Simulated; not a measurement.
# C₂H₉NSn: single points with varied inputs

Aim: run C₂H₉NSn under a spread of inputs, and see what each costs and gives.

Computed with an electronic-structure code, Gaussian basis. Level: the settings change from run to run.

## Step 1: The geometry

The structure was relaxed beforehand with PBE0-D4 in a triple-zeta def2 set. Sn takes a core potential in def2 sets; no spin-orbit term is included.

SMILES `[CH3][SnH]([CH3])[NH2]`, 13 atoms, charge 0, spin multiplicity 1.

Atoms are counted from 1 here; the program's logs count them from 0.

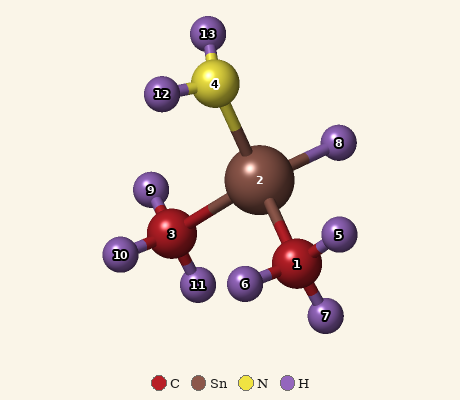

The structure; carbon red, tin brown, nitrogen yellow, hydrogen purple; atoms are numbered from 1 in the order of the file.

## Step 2: r2SCAN50/def2-SVP

Options: relativity set to none.

in.yaml reads:

```yaml
crystal:
  periodic: [false, false, false]
  atoms:
    - {symbol: C, position_ang: [-1.219442, 1.405217, -0.632259]}
    - {symbol: Sn, position_ang: [-0.207229, -0.449254, -0.321478]}
    - {symbol: C, position_ang: [1.911817, -0.139538, -0.161343]}
    - {symbol: N, position_ang: [-1.015899, -1.233805, 1.377795]}
    - {symbol: H, position_ang: [-2.294881, 1.231623, -0.668558]}
    - {symbol: H, position_ang: [-1.000792, 2.089638, 0.188653]}
    - {symbol: H, position_ang: [-0.899990, 1.867384, -1.567033]}
    - {symbol: H, position_ang: [-0.557613, -1.598805, -1.543927]}
    - {symbol: H, position_ang: [2.415870, -1.084682, 0.043302]}
    - {symbol: H, position_ang: [2.125865, 0.556648, 0.650946]}
    - {symbol: H, position_ang: [2.306249, 0.275108, -1.090501]}
    - {symbol: H, position_ang: [-0.749768, -0.743043, 2.222167]}
    - {symbol: H, position_ang: [-0.793586, -2.211191, 1.517137]}
basis:
  gaussian: {orbitals: def2-SVP}
hamiltonian: {xc: {name: r2SCAN50}, pseudopotentials: {relativity: none}}
output: {forces: true}
```

Started as:

```sh
$ dft run in.yaml --threads 4 --pin off --events-out ev --progress --plain --max-ram 10444MiB
```

What it wrote, shortened:

```text
Functional definition: r2SCAN50
  name "r2SCAN50"
  cite "Bursch, Neugebauer, Ehlert & Grimme, J. Chem. Phys. 156, 134105 (2022) doi:10.1063/5.0086040"
  cite "Furness, Kaplan, Ning, Perdew & Sun, J. Phys. Chem. Lett. 11, 8208 (2020) doi:10.1021/acs.jpclett.0c02405"
  cite "Furness, Kaplan, Ning, Perdew & Sun, J. Phys. Chem. Lett. 11, 9248 (2020) doi:10.1021/acs.jpclett.0c03077"
  parent r2scan
[...]
1247 factors; integrals over basis functions are off by at most 1.3e-3 eV
[...]
mean field -9537.01972486 eV, -350.4790104644 hartree, gradient 1.6e-5 eV, S^2 0.000000; 0 other end points of the search recorded, 0 dependent functions left out
[...]
reference -9537.01973186 eV, -350.4790107217 hartree; 25, 25 occupied and 88, 88 virtual orbitals, 1247 factors
Total energy: -9537.01973186 eV, -350.4790107217 hartree
Atom 0 at    -1.219442     1.405217    -0.632259 Å, force     0.076785    -0.091222    -0.018057 eV/Å
Atom 1 at    -0.207229    -0.449254    -0.321478 Å, force    -0.053115    -0.027910     0.005601 eV/Å
Atom 2 at     1.911817    -0.139538    -0.161343 Å, force    -0.132205    -0.025929    -0.016100 eV/Å
Atom 3 at    -1.015899    -1.233805     1.377795 Å, force     0.198709    -0.052209     0.066552 eV/Å
Atom 4 at    -2.294881     1.231623    -0.668558 Å, force     0.009121     0.007382     0.000308 eV/Å
Atom 5 at    -1.000792     2.089638     0.188653 Å, force    -0.010661    -0.001645    -0.013201 eV/Å
Atom 6 at    -0.899990     1.867384    -1.567033 Å, force    -0.017567     0.010337     0.014253 eV/Å
Atom 7 at    -0.557613    -1.598805    -1.543927 Å, force     0.031404     0.108566     0.090077 eV/Å
Atom 8 at     2.415870    -1.084682     0.043302 Å, force     0.017008     0.017095    -0.005955 eV/Å
Atom 9 at     2.125865     0.556648     0.650946 Å, force     0.015972    -0.005330    -0.013471 eV/Å
Atom 10 at     2.306249     0.275108    -1.090501 Å, force     0.004035    -0.006916     0.019910 eV/Å
Atom 11 at    -0.749768    -0.743043     2.222167 Å, force    -0.081682    -0.103646    -0.132780 eV/Å
Atom 12 at    -0.793586    -2.211191     1.517137 Å, force    -0.057803     0.171428     0.002863 eV/Å
Dipole moment:     0.295786     0.088550     0.061932 e Å
```

It took 3.2 s on 4 threads of Arm Neoverse V1, shared host; peak memory 0.27 GiB.

Largest force 0.216 eV/Å, dipole 1.51 D.

## Step 3: revPBE0/x2c-TZVPPall

Set apart from the defaults: D3(BJ) with three-body dispersion.

in.yaml, as its differences from that of step 2:

```diff
@@ -17,4 +17,3 @@
 basis:
-  gaussian: {orbitals: def2-SVP}
-hamiltonian: {xc: {name: r2SCAN50}, pseudopotentials: {relativity: none}}
-output: {forces: true}
+  gaussian: {orbitals: x2c-TZVPPall}
+hamiltonian: {xc: {name: revPBE0}, dispersion: d3bjatm}
```

Same command.

What it wrote, shortened:

```text
Functional definition: revPBE0
  name "revPBE0"
  cite "Zhang & Yang, Phys. Rev. Lett. 80, 890 (1998) doi:10.1103/PhysRevLett.80.890"
  cite "Adamo & Barone, J. Chem. Phys. 110, 6158 (1999) doi:10.1063/1.478522"
  cite "Perdew, Burke & Ernzerhof, Phys. Rev. Lett. 77, 3865 (1996) doi:10.1103/PhysRevLett.77.3865"
[...]
1714 factors; their error is unknown
[...]
mean field -171783.80037345 eV, -6312.9382244822 hartree, gradient 2.3e-5 eV, S^2 0.000000; 0 other end points of the search recorded, 0 dependent functions left out
reference -171783.80041666 eV, -6312.9382260702 hartree; 39, 39 occupied and 240, 240 virtual orbitals, 1714 factors
Total energy: -171784.32404797 eV, -6312.9574691659 hartree
Relativity: scalar
```

It took 4.4 s on 4 threads of Arm Neoverse V1, shared host; peak memory 0.68 GiB.

## Step 4: PBE0/def2-mTZVPP

Options: atoms shaken by 0.03 Å, finite nuclei.

in.yaml reads:

```yaml
crystal:
  periodic: [false, false, false]
  atoms:
    - {symbol: C, position_ang: [-1.182861, 1.427644, -0.630651]}
    - {symbol: Sn, position_ang: [-0.240451, -0.446963, -0.313903]}
    - {symbol: C, position_ang: [1.935120, -0.152149, -0.176375]}
    - {symbol: N, position_ang: [-1.061775, -1.190138, 1.394552]}
    - {symbol: H, position_ang: [-2.286439, 1.194275, -0.668158]}
    - {symbol: H, position_ang: [-1.029582, 2.078965, 0.169033]}
    - {symbol: H, position_ang: [-0.950339, 1.860972, -1.560001]}
    - {symbol: H, position_ang: [-0.561346, -1.587866, -1.521335]}
    - {symbol: H, position_ang: [2.401264, -1.096553, -0.000463]}
    - {symbol: H, position_ang: [2.052547, 0.548643, 0.658624]}
    - {symbol: H, position_ang: [2.310610, 0.261497, -1.094814]}
    - {symbol: H, position_ang: [-0.703720, -0.762883, 2.212709]}
    - {symbol: H, position_ang: [-0.781556, -2.164527, 1.511388]}
basis:
  gaussian: {orbitals: def2-mTZVPP, nuclear_model: gaussian}
hamiltonian: {xc: {name: PBE0}}
```

Same command.

What it wrote:

```text
Functional definition: PBE0
  name "PBE0"
  cite "Adamo & Barone, J. Chem. Phys. 110, 6158 (1999) doi:10.1063/1.478522"
  cite "Perdew, Burke & Ernzerhof, Phys. Rev. Lett. 77, 3865 (1996) doi:10.1103/PhysRevLett.77.3865"
  parent pbe
  parameter a = 0.25
  parameter kappa = 0.804
  parameter beta = 0.06672455060314922
  exchange = (1 - a)*pbe_x(kappa = kappa, mu = beta*pi^2/3) + a*exact_x
  correlation = pbe_c(beta = beta)
1472 factors; their error is unknown
mean field evaluation 1: about -9524.9817 eV, gradient 8.2e1 eV
mean field evaluation 2: about -9512.5651 eV, gradient 1.0e2 eV
mean field evaluation 4: about -9538.8690 eV, gradient 6.5e0 eV
mean field evaluation 8: about -9538.9626 eV, gradient 7.4e-2 eV
mean field evaluation 16: about -9539.0322 eV, gradient 1.5e-5 eV
mean field -9539.03224156 eV, -350.5529690890 hartree, gradient 1.5e-5 eV, S^2 0.000000; 0 other end points of the search recorded, 0 dependent functions left out
reference -9539.03228022 eV, -350.5529705096 hartree; 25, 25 occupied and 118, 118 virtual orbitals, 1472 factors
Total energy: -9539.03228022 eV, -350.5529705096 hartree
```

Wall time 1.5 s (4 threads of Arm Neoverse V1, shared host); peak memory 0.27 GiB.

## Step 5: wB97/def2-TZVPP

Set apart from the defaults: unrestricted orbitals.

in.yaml reads:

```yaml
crystal:
  periodic: [false, false, false]
  atoms:
    - {symbol: C, position_ang: [-1.219442, 1.405217, -0.632259]}
    - {symbol: Sn, position_ang: [-0.207229, -0.449254, -0.321478]}
    - {symbol: C, position_ang: [1.911817, -0.139538, -0.161343]}
    - {symbol: N, position_ang: [-1.015899, -1.233805, 1.377795]}
    - {symbol: H, position_ang: [-2.294881, 1.231623, -0.668558]}
    - {symbol: H, position_ang: [-1.000792, 2.089638, 0.188653]}
    - {symbol: H, position_ang: [-0.899990, 1.867384, -1.567033]}
    - {symbol: H, position_ang: [-0.557613, -1.598805, -1.543927]}
    - {symbol: H, position_ang: [2.415870, -1.084682, 0.043302]}
    - {symbol: H, position_ang: [2.125865, 0.556648, 0.650946]}
    - {symbol: H, position_ang: [2.306249, 0.275108, -1.090501]}
    - {symbol: H, position_ang: [-0.749768, -0.743043, 2.222167]}
    - {symbol: H, position_ang: [-0.793586, -2.211191, 1.517137]}
basis:
  gaussian: {orbitals: def2-TZVPP}
magnetization: {spin_polarized: true, initial_magnetization: 0}
hamiltonian: {xc: {name: wB97}}
output: {forces: true}
```

Same command.

What it wrote, shortened:

```text
Functional definition: wB97
  name "wB97"
  cite "Chai & Head-Gordon, J. Chem. Phys. 128, 084106 (2008) doi:10.1063/1.2834918"
  cite "Becke, J. Chem. Phys. 107, 8554 (1997) doi:10.1063/1.475007"
[...]
  # The coefficients of nought are those of the uniform gas.
[...]
      + integral(e_c_pw_opposite_spin*poly(b97_u_opposite, 1, cos1, cos2, cos3, cos4))
1434 factors; their error is unknown
490 factors; integrals over basis functions are off by at most 2.1e-5 eV
[...]
mean field -9544.44032685 eV, -350.7517125578 hartree, gradient 8.7e-5 eV, S^2 0.000000; 0 other end points of the search recorded, 0 dependent functions left out
[...]
reference -9544.44031354 eV, -350.7517120686 hartree; 25, 25 occupied and 244, 244 virtual orbitals, 1434 factors
Total energy: -9544.44031354 eV, -350.7517120686 hartree
[...]
Atom 3 at    -1.015899    -1.233805     1.377795 Å, force     0.154996     0.001649    -0.007213 eV/Å
Atom 4 at    -2.294881     1.231623    -0.668558 Å, force     0.000757     0.023469    -0.003450 eV/Å
Atom 5 at    -1.000792     2.089638     0.188653 Å, force    -0.014736     0.012548    -0.012408 eV/Å
Atom 6 at    -0.899990     1.867384    -1.567033 Å, force    -0.019341     0.021969     0.007354 eV/Å
Atom 7 at    -0.557613    -1.598805    -1.543927 Å, force     0.028518     0.077231     0.071500 eV/Å
Atom 8 at     2.415870    -1.084682     0.043302 Å, force     0.023853     0.016997    -0.001193 eV/Å
Atom 9 at     2.125865     0.556648     0.650946 Å, force     0.024371    -0.003853    -0.007503 eV/Å
Atom 10 at     2.306249     0.275108    -1.090501 Å, force     0.016564    -0.003897     0.017983 eV/Å
Atom 11 at    -0.749768    -0.743043     2.222167 Å, force    -0.052268    -0.046696    -0.021890 eV/Å
Atom 12 at    -0.793586    -2.211191     1.517137 Å, force    -0.046710     0.048431     0.023226 eV/Å
Dipole moment:     0.286163     0.099394     0.037248 e Å
```

It took 14 s on 4 threads of Arm Neoverse V1, shared host; peak memory 0.75 GiB.

Largest force 0.219 eV/Å, dipole 1.47 D, ⟨S²⟩ 0.000.

## Step 6: B97M-V/def2-mTZVP

This run has high accuracy.

in.yaml, as its differences from that of step 5:

```diff
@@ -17,5 +17,5 @@
 basis:
-  gaussian: {orbitals: def2-TZVPP}
-magnetization: {spin_polarized: true, initial_magnetization: 0}
-hamiltonian: {xc: {name: wB97}}
+  gaussian: {orbitals: def2-mTZVP}
+hamiltonian: {xc: {name: B97M-V}}
+accuracy: high
 output: {forces: true}
```

Launched as before.

What it wrote, shortened:

```text
Functional definition: B97M-V
  name "B97M-V"
  cite "Mardirossian & Head-Gordon, J. Chem. Phys. 142, 074111 (2015) doi:10.1063/1.4907719"
  cite "Becke, J. Chem. Phys. 107, 8554 (1997) doi:10.1063/1.475007"
  cite "Vydrov & Van Voorhis, J. Chem. Phys. 133, 244103 (2010) doi:10.1063/1.3521275"
  # Of w^i u^j: cxij and so on, Table III.
[...]
  gx(w, u) = cx00 + cx01*u + cx02*u^2 + (cx10 + cx11*u)*w
  gss(w, u) = css00 + css02*u^2 + css10*w + (css32*w^3 + css42*w^4)*u^2
  gos(w, u) = cos00 + cos01*u + cos03*u^3 + cos10*w + cos32*w^3*u^2
[...]
      + integral(e_c_pw_mod_opposite_spin*gos(b97_w_opposite, b97_u_opposite)) + vv10(b, c)
2633 factors; integrals over basis functions are off by at most 3.5e-9 eV
[...]
mean field -9542.96366086 eV, -350.6974460836 hartree, gradient 6.5e-8 eV, S^2 0.000000; 0 other end points of the search recorded, 0 dependent functions left out
[...]
Atom 3 at    -1.015899    -1.233805     1.377795 Å, force    -0.227211    -0.067578     0.114625 eV/Å
Atom 4 at    -2.294881     1.231623    -0.668558 Å, force     0.106769     0.117193    -0.006454 eV/Å
Atom 5 at    -1.000792     2.089638     0.188653 Å, force    -0.079294     0.000309    -0.125617 eV/Å
Atom 6 at    -0.899990     1.867384    -1.567033 Å, force    -0.093424     0.026811     0.117971 eV/Å
Atom 7 at    -0.557613    -1.598805    -1.543927 Å, force    -0.059428    -0.184165    -0.185918 eV/Å
Atom 8 at     2.415870    -1.084682     0.043302 Å, force     0.030911     0.146791    -0.018966 eV/Å
Atom 9 at     2.125865     0.556648     0.650946 Å, force     0.072991    -0.076767    -0.097974 eV/Å
Atom 10 at     2.306249     0.275108    -1.090501 Å, force     0.062131    -0.037889     0.135048 eV/Å
Atom 11 at    -0.749768    -0.743043     2.222167 Å, force     0.035696    -0.103501     0.031179 eV/Å
Atom 12 at    -0.793586    -2.211191     1.517137 Å, force     0.034556     0.041339     0.102200 eV/Å
Dipole moment:     0.277617     0.096809     0.069245 e Å
```

Wall time 41 s (4 threads of Arm Neoverse V1, shared host); peak memory 0.75 GiB.

Largest force 0.268 eV/Å, dipole 1.45 D.

[end of part 1 of 2]
